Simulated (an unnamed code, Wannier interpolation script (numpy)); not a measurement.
## TiAu: cost and accuracy of the Hall conductivities

Aim: repeat the whole chain for TiAu with tighter settings, and see what each step buys.

Main program and level: unnamed code; PBEsol, plane waves, spinors with spin–orbit coupling; Wannier interpolation.

### Step 1. Starting point

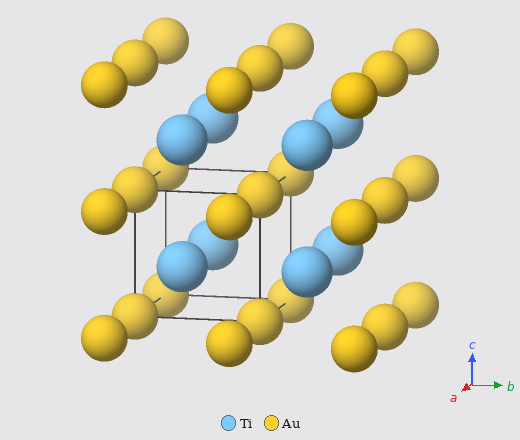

The cell as given, slightly off an axis (titanium blue, gold yellow). 2×2×2 cells are drawn. Some periodic images of atoms are drawn too.

The cell is taken from the Crystallography Open Database. 

### Step 2. SCF on spinors, the unnamed code

Anomalous and spin Hall currents need spin–orbit coupling here, so the states are spinors from the start. The run fixes the density and the energy scale for the windows of the Wannier step. With the coupling on, the direction of the moments lowers the symmetry and decides which components may be finite. A path through the zone is solved too, as a test for the model.

Starting order: parallel moments, majority spin along (0.00, 0.00, 1.00).

Contents of input.yaml:

```yaml
crystal:
  lattice:
    - [3.254, 0.0, 0.0]
    - [0.0, 3.254, 0.0]
    - [0.0, 0.0, 3.254]
  atoms:
    - { symbol: Ti, position: [0.5, 0.5, 0.5], spin: 1.0, spin_axis: [0.0, 0.0, 1.0] }
    - { symbol: Au, position: [0.0, 0.0, 0.0] }
kpoints:
  mp_grid: { grid: [5, 5, 5] }
  band_path:
    path:
      - [0.0, 0.0, 0.0]
      - [0.0, 0.5, 0.0]
      - [0.5, 0.5, 0.0]
      - [0.0, 0.0, 0.0]
      - [0.5, 0.5, 0.5]
      - [0.0, 0.5, 0.0]
    npoints: 15
scf:
  occupations: { method: fermi_dirac, width: 0.05 }
  n_extra_bands: 23
  max_iter: 120
hamiltonian:
  xc: pbesol
  pseudopotentials: { kind: nc_fr }
magnetization:
  noncollinear: true
  spin_orbit: true
basis:
  ecutwfc: 800.0
output:
  write_bands: true
  eigenvalues: true
checkpoint:
  write: ck
```

Run with:

```sh
> dft run input.yaml --threads 2 --pin off --max-ram 5120MiB --backend cpu --events-out ev --progress --plain --runs-dir out
```

Numbers of over 12 decimals in the logs are rounded to 6 here.

What it wrote:

```text
Warning: basis.ecutwfc = 800 eV is below the records' recommended 1142.878222 eV, and the density's cutoff is lower with it unless basis.ecutrho_ratio is high enough to keep the records' density cutoff: compare with a run at a higher cutoff
scf.n_extra_bands = 23 over 31 filled bands (N_el = 31.0): the run solves 54 bands
Engine: dft, aarch64-unknown-linux-gnu
Pseudopotentials: kind: nc_fr
[...]
k-point 0: bands = [... 27 lower, 13.5295, 17.2163, 17.2170, 17.9479, 17.9497, 19.0113, 19.0425, 19.0880, ... 19 higher]
  k-point 1: bands = [... 27 lower, 13.4851, 16.8600, 17.2246, 17.6021, 17.8410, 18.2295, 18.3497, 18.5549, ... 19 higher]
  k-point 2: bands = [... 27 lower, 13.5328, 15.7535, 15.9533, 16.2216, 16.9987, 17.3871, 17.5333, 17.7311, ... 19 higher]
  k-point 17: bands = [... 27 lower, 14.4148, 15.7742, 15.8829, 16.1605, 16.2900, 18.7861, 18.7974, 19.6229, ... 19 higher]
[key lines of the parts left out:]
SCF converged after 16 iterations
Magnetization: |M| = 0.7907 μB,  M = (-0.0000, +0.0000, +0.7907) μB
Free energy (F): -5632.091401 eV
Fermi energy:    17.226535 eV
```

Elapsed: 48 s, on 2 threads of Arm Neoverse V1, shared host; peak memory 0.55 GiB; 94 s of CPU time.

Numbers from this step:

```yaml
fermi_energy: 17.23 eV
magnetization: 0.7907 μB
```

The run ends ferromagnetic, in the typed pattern.

The cutoff lies under the one recommended for these potentials, to save time; total energies need not be converged at it.

### Step 3. The Wannier set

The dense sums are done on a tight-binding model made from this coarse mesh. The frozen window covers the Fermi energy, where the model has to be best; the outer window reaches high to give the trial orbitals states to project on.

Trial orbitals: Ti 4s, Ti 4p, Ti 3d, Au 6s, Au 6p and Au 5d (36 spinor functions). The windows are counted from the Fermi energy of the run before: outer to 37.3 eV above it, frozen to 2.0 eV.

input.yaml, the sections that differ from step 2:

```yaml
kpoints:
  mp_grid: { grid: [5, 5, 5] }
checkpoint:
  read: ck
  post_process_only: true
output:
  wannier:
    kmesh: [4, 4, 4]
    projections:
      - { species: Ti, l: s, shell: 4 }
      - { species: Ti, l: p, shell: 4 }
      - { species: Ti, l: d, shell: 3 }
      - { species: Au, l: s, shell: 6 }
      - { species: Au, l: p, shell: 6 }
      - { species: Au, l: d, shell: 5 }
    seedname: w
    disentanglement:
      window: [8.32, 54.52]
      frozen_window: [8.32, 19.23]
      conv_tol: 1.0e-07
      mix: 0.5
    minimise: true
    conv_tol: 1.0e-05
    max_iter: 1500
    write_tb: true
    ahc: { kmesh: [16, 16, 16], sigma_tolerance_s_per_cm: 50.0 }
# crystal, scf, hamiltonian, magnetization, basis: as in step 2
```

What it wrote:

```text
[...]
Ti: the file doesn't list 4p, so it is added from the neutral free atom
Au: the file doesn't list 6p, so it is added from the neutral free atom
[...]
Crystal: 2 atoms, lattice volume = 34.455 Å³
Basis set: ecut = 800 eV, 1791 PW (Γ)
Bands: 54, of which v1, the nominal top of the filled ones, is band 31 counted from 1 (30 counted from 0)
Symmetry: 8 space group operations + 8 with time reversal
[...]
WARN: <dir> 272 periodic images of 164 elements of H(R) lie 4.88e-4 to 1.95e-3 Å beyond their element's nearest image, near the 9.77e-4 Å window within which an element is shared among its images; whether they share it moves the interpolated H(k) by 2.4e-3 eV (Frobenius norm, root mean square over the Brillouin zone); at the model's own mesh points H(k) does not change
[key lines of the parts left out:]
Magnetization: |M| = 0.7907 μB,  M = (+0.0000, -0.0000, +0.7907) μB
Free energy (F): -5632.091401 eV
Fermi energy:    17.226535 eV
```

It took 2.5 min on 2 threads; peak memory 0.84 GiB; 5 min of CPU time.

Numbers from this step:

| Item | Value |
| --- | --- |
| gauge-invariant spread | 27.90 Å² |
| total spread | 33.90 Å² |
| line searches of the spread | 35 |
| subspace iterations | 82 |
| mean miss of frozen states between mesh points | 0.004103 eV |

The run warns that some states missed the solver's threshold; the test on the path below shows whether that reached the model.

### Step 4. Sums over the zone

Now the model is summed over the zone. Several meshes show the convergence; the finer ones use the symmetry of the state to skip equivalent points.

A script picks the subspace from the projections, lowers the spread by a short descent, and takes spin and orbital operators from the orthonormalised projections. Pairs of states closer than 0.02 eV are damped in the spin and orbital sums (the key broadening serves the optics alone). Meshes are rounded to multiples of the Wannier mesh, and the results are averaged over the point group, which imposes its zeros and equalities. The tops of the windows are set anew from the energies on the Wannier mesh. The key l_leaves_out drops the listed p shells from the orbital operator. Vectors are given as (σ_yz, σ_zx, σ_xy). The axis is that of the majority spin, which the programs print as a positive magnetization (up less down electrons); the magnetic moment of electrons points against their spin, so papers that count along it give the other sign.

Contents of berry.in:

```
seed = w
model = projections
fermi_energy = 17.22654
temperature = 300
threads = 2
electrons = 15
moments = 0.000 0.000 0.526  0.000 0.000 0.064
meshes = 16 16 16  36 36 36  56 56 56
reduce_mesh = true
outer_window = 8.32 53.49
frozen_window = 8.32 19.23
subspace_iterations = 15
spread_steps = 150
start = atomic
l_leaves_out = 2 5  # p shells of the metals
broadening = 0.05
plane = -0.5 -0.0 -0.5  1 0 0  0 0 1
plane_points = 61
node_window = 0.2
node_mesh = 14
tight_binding_limit = true
bands_file = bands.tsv
path = 0 0 0  0 0.5 0  0.5 0.5 0  0 0 0  0.5 0.5 0.5  0 0.5 0
check_window = 1.5
```

Run with:

```sh
> python berry.py berry.in
```

What it wrote:

```text
Wannier interpolation of Berry-phase quantities

 bands 88, functions 36, k-points 64 (4 4 4), neighbours 6
 states in the outer window: 62 to 71; frozen: 18 to 22
 subspace: Omega_I = 28.2387 A^2 after 15 iterations; least singular value of the projections 6.30e-02; spread descent 41 steps; share on the trial orbitals 0.9860
 total spread 45.8121 A^2
   n      centre (A)                     spread (A^2)
   1    1.6270    1.6270    1.6270     1.5664
   2    1.6270    1.6270    1.6270     1.5738
   3    1.6270    1.6270    1.6270     2.0179
   4    1.6270    1.6270    1.6270     2.0515
   5    1.6270    1.6270    1.6270     2.0182
   6    1.6270    1.6270    1.6270     2.0487
[...]
sums are averaged over 16 operations of the point group (8 with time reversal)
 Fermi level of the model for 15 electrons at 300 K: 17.2140 eV (-13 meV from the typed one)

 bands on the path within 1.5 eV of the Fermi level: miss against the run's own, r.m.s. 11.5 meV, largest 53 meV (905 levels)
 model ready after 11 s

 anomalous Hall conductivity at the Fermi level (S/cm)
   mesh            T = 0: yz          zx          xy    |  T: yz          zx          xy       seconds   points summed
   16   16   16          0.0         0.0      -535.8  |         0.0         0.0      -555.5       6.0      4096
   36   36   36          0.0         0.0     -1083.3  |         0.0         0.0      -910.4       7.0      4800
   56   56   56          0.0         0.0     -1462.6  |         0.0         0.0      -757.1      26.4     18432
 mesh 16 16 16: spin Hall z:xy x:yz y:zx     555.8     438.6     334.9; orbital    2989.1    3147.0    2836.8; Nernst   0.000   0.000  -0.327
 mesh 36 36 36: spin Hall z:xy x:yz y:zx     631.6     384.5     327.1; orbital    3014.1    3143.7    2899.6; Nernst   0.000   0.000   0.986
 mesh 56 56 56: spin Hall z:xy x:yz y:zx     597.2     394.1     329.8; orbital    3010.4    3112.2    2867.8; Nernst   0.000   0.000  -0.311
 without the off-diagonal position elements, mesh 36 36 36, at T:         0.0         0.0      -914.1
 largest part removed by the averaging on the shifted mesh 16 16 16 (noise of model and mesh): ahc 20, shc 69, ohc 69

 at the Fermi level, T = 300 K: states below 14.999, density of states 2.774 /eV a cell
 anomalous Nernst conductivity yz zx xy (A/(m K)):     0.000     0.000    -0.311
 plasma energies xx yy zz (eV):    3.959    3.959    3.991
 spin moment of the model (muB):    0.000    0.000    0.862
 orbital moment about the atoms (muB):   0.0000   0.0000   0.0440
 spin Hall conductivity ((hbar/e) S/cm); rows current, columns field
   x         0.0        0.0        0.0
             0.0        0.0      394.1
             0.0     -329.8        0.0
   y         0.0        0.0     -394.1
             0.0        0.0        0.0
           329.8        0.0        0.0
   z         0.0      597.2        0.0
          -597.2        0.0        0.0
             0.0        0.0        0.0
 orbital (atom-centred) Hall conductivity ((hbar/e) S/cm); rows current, columns field
   x         0.0        0.0        0.0
             0.0        0.0     3112.2
             0.0    -2867.8        0.0
   y         0.0        0.0    -3112.2
             0.0        0.0        0.0
          2867.8        0.0        0.0
   z         0.0     3010.4        0.0
         -3010.4        0.0        0.0
             0.0        0.0        0.0
[...]
curvature map on 61 x 61 points: largest |Omega| x y z (A^2)      149.7        0.1      124.4

 touching points of neighbouring bands within 0.2 eV: 40 found (8 s; the search isn't exhaustive)
    k (fractional)              lower band  E-EF (eV)  Chern number
   0.0000   0.0000   0.0069       13       0.003 line or unresolved
   0.0000   0.5000  -0.4931       15       0.018 line or unresolved
  -0.5000   0.0000  -0.4931       15       0.018 line or unresolved
  -0.2733   0.2973   0.0000       14      -0.142 line or unresolved
   0.2975  -0.2730   0.0000       14      -0.143 line or unresolved
   0.5000   0.0000   0.0185       17       0.099 line or unresolved
   0.0000   0.5000   0.0185       17       0.099 line or unresolved
   0.2197   0.2197   0.2183       13      -0.040       -1
   0.0000   0.0000  -0.0069       13       0.003 line or unresolved
  -0.2197  -0.2197   0.2183       13      -0.040       -1
  -0.2197  -0.2197  -0.2183       13      -0.040       +1
  -0.2110   0.2458   0.2104       13      -0.054       +1
   0.2458  -0.2110   0.2104       13      -0.054       +1
   0.2110   0.2458  -0.2104       13      -0.054       -1
   0.0930  -0.4999  -0.1238       16       0.077 line or unresolved
   0.4999   0.0930  -0.1238       16       0.077 line or unresolved
  -0.1150   0.4155   0.1116       16       0.147 line or unresolved
   0.4155  -0.1150   0.1116       16       0.148 line or unresolved
  -0.0002  -0.0002  -0.2877       15       0.102 line or unresolved
  -0.2110   0.2458  -0.2104       13      -0.054       -1
   0.2458  -0.2110  -0.2104       13      -0.054       -1
   0.1134  -0.1134  -0.4179       16       0.144 line or unresolved
  -0.1134   0.1134  -0.4179       16       0.144 line or unresolved
   0.1150  -0.4155   0.1116       16       0.147 line or unresolved
  -0.4155   0.1150   0.1116       16       0.148 line or unresolved
   0.1134   0.1134  -0.4178       16       0.144 line or unresolved
   0.0001   0.3108   0.3107       15      -0.029 line or unresolved
   0.3108   0.0000   0.3107       15      -0.029 line or unresolved
   0.2331   0.1482  -0.5000       15      -0.040 line or unresolved
   0.1477   0.2337   0.5000       15      -0.039 line or unresolved
   0.3066   0.2594   0.0000       14      -0.172 line or unresolved
   0.1134   0.1134   0.4178       16       0.144 line or unresolved
  -0.4999  -0.0930   0.1238       16       0.077 line or unresolved
  -0.0930   0.4999   0.1238       16       0.077 line or unresolved
   0.4156   0.1150   0.1116       16       0.147 line or unresolved
   0.1150   0.4155   0.1116       16       0.148 line or unresolved
  -0.1134   0.1134   0.4179       16       0.144 line or unresolved
   0.1134  -0.1134   0.4179       16       0.144 line or unresolved
  -0.2779  -0.2934   0.0000       14      -0.136 line or unresolved
  -0.3489   0.0278   0.5000       15       0.160 line or unresolved

 done after 67 s
```

Run time: 68 s. Hardware: 2 threads; peak memory 0.32 GiB; 1.9 min of CPU time.

The model follows the run's bands within 1.5 eV of the Fermi energy to 11 meV r.m.s. and 53 meV at worst, inside the 50 and 400 meV that were set as limits.

On the meshes from coarse to fine the Hall conductivity along the spin axis at 300 K reads -555, -910 and -757 S/cm. The last step changes it by about 20 %, so the sum is not converged.

On the meshes from coarse to fine the spin Hall component z:xy at 300 K reads 556, 632 and 597 (hbar/e) S/cm. The last step changes it by about 6 %.

T = 300 K, mesh [56, 56, 56]. The anomalous Hall conductivity, xy by shift of the Fermi energy, zero at the neutral filling:

```
shift of the Fermi energy (eV)  anomalous Hall conductivity, xy (S/cm)
                         -1.50                                     197
                         -1.25                                    53.4
                         -1.00                                     0.2
                         -0.75                                    39.2
                         -0.50                                     231
                         -0.25                                     442
                          0.00                                    -757
                          0.25                                    -192
                          0.50                                     766
                          0.75                                    38.5
                          1.00                                     489
                          1.25                                     306
                          1.50                                     157
```

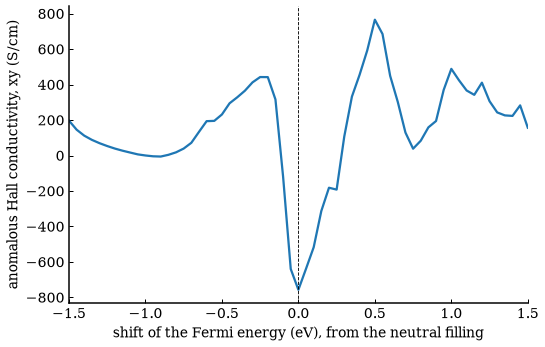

Anomalous Hall conductivity, xy, plotted against shift of the Fermi energy.

T = 300 K, mesh [56, 56, 56]. The spin Hall conductivity, z:xy by shift of the Fermi energy, zero at the neutral filling:

```
shift of the Fermi energy (eV)  spin Hall conductivity, z:xy ((hbar/e) S/cm)
                         -1.50                                           262
                         -1.25                                           174
                         -1.00                                           160
                         -0.75                                           129
                         -0.50                                          17.8
                         -0.25                                          11.9
                          0.00                                           597
                          0.25                                           182
                          0.50                                          41.9
                          0.75                                          -9.9
                          1.00                                           141
                          1.25                                            77
                          1.50                                           202
```

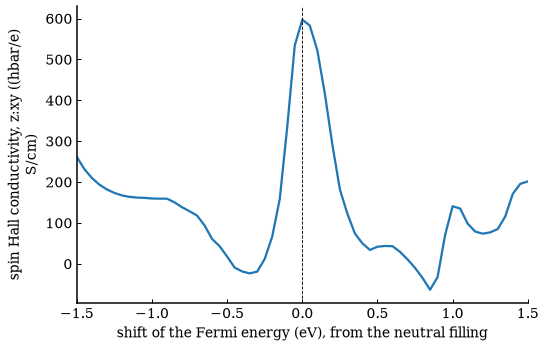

Spin Hall conductivity, z:xy against shift of the Fermi energy.

### Step 5. The state with spin–orbit coupling, the unnamed code

The chain is run anew with the cutoff, the self-consistent mesh and the top of the frozen window raised together, so their effects aren't told apart.

Starting order: parallel moments, majority spin along (0.00, 0.00, 1.00).

input.yaml, the sections that differ from step 3:

```yaml
kpoints:
  mp_grid: { grid: [7, 7, 7] }
  band_path:
    path:
      - [0.0, 0.0, 0.0]
      - [0.0, 0.5, 0.0]
      - [0.5, 0.5, 0.0]
      - [0.0, 0.0, 0.0]
      - [0.5, 0.5, 0.5]
      - [0.0, 0.5, 0.0]
    npoints: 15
basis:
  ecutwfc: 910.0
output:
  write_bands: true
  eigenvalues: true
checkpoint:
  write: ck
# crystal, scf, hamiltonian, magnetization: as in step 3
```

Run with:

```sh
> dft run input.yaml --threads 2 --pin off --max-ram 5120MiB --backend cpu --events-out ev --progress --plain --runs-dir out
```

What it wrote:

```text
[...]
Crystal: 2 atoms, lattice volume = 34.455 Å³
Basis set: ecut = 910 eV, 2109 PW (Γ)
Bands: 54, of which v1, the nominal top of the filled ones, is band 31 counted from 1 (30 counted from 0)
Symmetry: 8 space group operations + 8 with time reversal
[...]
k-points: 40 of 343 (time reversal used)
[...]
k-point 0: bands = [... 27 lower, 13.5209, 17.1862, 17.1871, 18.0918, 18.0931, 18.9785, 19.0127, 19.0589, ... 19 higher]
  k-point 1: bands = [... 27 lower, 13.4881, 16.9939, 17.2210, 17.9063, 18.0737, 18.4963, 18.6173, 18.9092, ... 19 higher]
  k-point 2: bands = [... 27 lower, 13.4756, 16.5362, 16.8736, 17.3932, 17.4717, 17.7963, 17.8849, 18.2529, ... 19 higher]
  k-point 39: bands = [... 27 lower, 14.8454, 15.5187, 15.6262, 15.9398, 16.1022, 18.8807, 18.8863, 19.9293, ... 19 higher]
[key lines of the parts left out:]
SCF converged after 17 iterations
Magnetization: |M| = 1.0919 μB,  M = (-0.0000, +0.0000, +1.0919) μB
Free energy (F): -5632.219995 eV
Fermi energy:    17.261054 eV
```

Wall time 82 s (2 threads); peak memory 0.64 GiB.

Numbers from this step:

```yaml
fermi_energy: 17.26 eV
magnetization: 1.092 μB
```

The run ends ferromagnetic, in the typed pattern.

Against the run before, the free energy moves by -64 meV an atom.

### Step 6. Wannier functions

The Wannier step is made anew for this run.

Trial orbitals: Ti 4s, Ti 4p, Ti 3d, Au 6s, Au 6p and Au 5d (36 spinor functions). The windows are counted from the Fermi energy of the run before: outer to 37.3 eV above it, frozen to 3.0 eV.

input.yaml, the sections that differ from step 5:

```yaml
kpoints:
  mp_grid: { grid: [7, 7, 7] }
checkpoint:
  read: ck
  post_process_only: true
output:
  wannier:
    kmesh: [4, 4, 4]
    projections:
      - { species: Ti, l: s, shell: 4 }
      - { species: Ti, l: p, shell: 4 }
      - { species: Ti, l: d, shell: 3 }
      - { species: Au, l: s, shell: 6 }
      - { species: Au, l: p, shell: 6 }
      - { species: Au, l: d, shell: 5 }
    seedname: w
    disentanglement:
      window: [8.28, 54.56]
      frozen_window: [8.28, 20.26]
      conv_tol: 1.0e-07
      mix: 0.5
    minimise: true
    conv_tol: 1.0e-05
    max_iter: 1500
    write_tb: true
    ahc: { kmesh: [16, 16, 16], sigma_tolerance_s_per_cm: 10.0 }
# crystal, scf, hamiltonian, magnetization, basis: as in step 5
```

What it wrote:

```text
[...]
Ti: the file doesn't list 4p, so it is added from the neutral free atom
Au: the file doesn't list 6p, so it is added from the neutral free atom
[...]
Crystal: 2 atoms, lattice volume = 34.455 Å³
Basis set: ecut = 910 eV, 2109 PW (Γ)
Bands: 54, of which v1, the nominal top of the filled ones, is band 31 counted from 1 (30 counted from 0)
Symmetry: 8 space group operations + 8 with time reversal
[...]
k-point 0: bands = [... 27 lower, 13.5209, 17.1862, 17.1871, 18.0918, 18.0931, 18.9785, 19.0127, 19.0589, ... 19 higher]
  k-point 1: bands = [... 27 lower, 13.4881, 16.9939, 17.2210, 17.9063, 18.0737, 18.4963, 18.6173, 18.9092, ... 19 higher]
  k-point 2: bands = [... 27 lower, 13.4756, 16.5362, 16.8736, 17.3932, 17.4717, 17.7963, 17.8849, 18.2529, ... 19 higher]
  k-point 39: bands = [... 27 lower, 14.8454, 15.5187, 15.6262, 15.9398, 16.1022, 18.8807, 18.8863, 19.9293, ... 19 higher]
[...]
[key lines of the parts left out:]
Magnetization: |M| = 1.0919 μB,  M = (-0.0000, -0.0000, +1.0919) μB
Free energy (F): -5632.219995 eV
Fermi energy:    17.261054 eV
```

Elapsed: 3.8 min, on 2 threads; peak memory 0.96 GiB.

Read from the output:

- gauge-invariant spread: 27.99 Å²
- total spread: 34.06 Å²
- line searches of the spread: 34
- subspace iterations: 80
- mean miss of frozen states between mesh points: 0.003904 eV

The run warns that some states missed the solver's threshold; the test on the path below shows whether that reached the model.

(Part 1 of 3 ends here.)

[Logs and program files are shortened in this print: banners, set-up blocks, solver, clock and traceback lines can be left out without a mark of their own.]

[Logs are printed without paths, hosts, clocks, repeated set-up lines and the standing remarks that a program may print on its own settings, such as how far it seeks lower states.]

[Hosts, paths, dates, database ids (printed as entryN), source tags and the programs' standing remarks are cut or masked in the printed files.]

[Where a cell is said to come from a database of computed structures, the database is the Materials Project.]

[Lattice constants of own cells that a recipe calls measured were typed without a cited source.]
